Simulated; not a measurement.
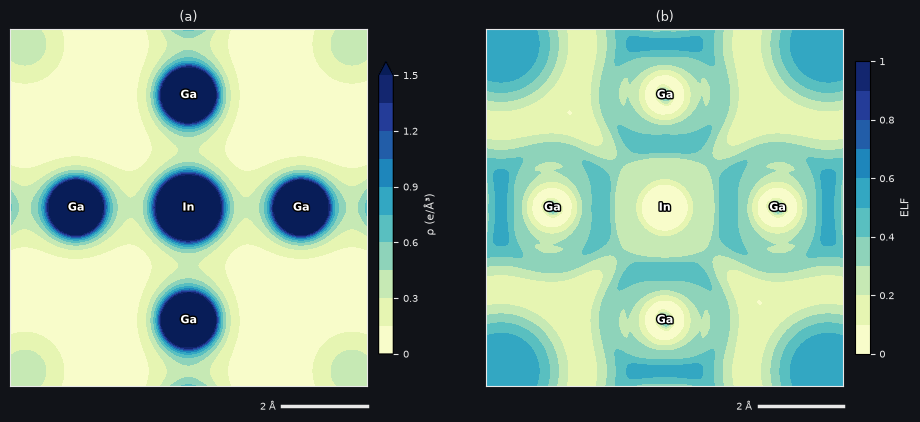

InGa₆. (a) valence electron density; (b) ELF on the (010) plane of the conventional cell.

Space group Im-3m; a structure generated by program, which may or may not match a known phase; computed without spin polarisation.

Computed with DFT PBE, scalar-relativistic, plane waves, PAW.

The density is the valence pseudo-density of a PAW calculation; it isn't the true density close to the nuclei.

Q: Interpret the plot.

A:
- The plane passes through In and Ga nuclei.
- In–Ga (2.66 Å): ρ is about 0.32 e/Å³ halfway; the ELF is about 0.45 at the midpoint.
- Between the atoms the lowest density in this plane is 0.01 e/Å³.
- The features right at Ga lie inside the PAW spheres, where the map follows smoothed inner orbitals and isn't to be read closely.

Timing: the PBE cell relaxation behind this (7 atoms in its input) took 61 s of wall time on one thread of Intel Xeon Platinum 8488C (Sapphire Rapids), with a peak memory of 0.66 GiB. The host was shared, and the program was a development build.
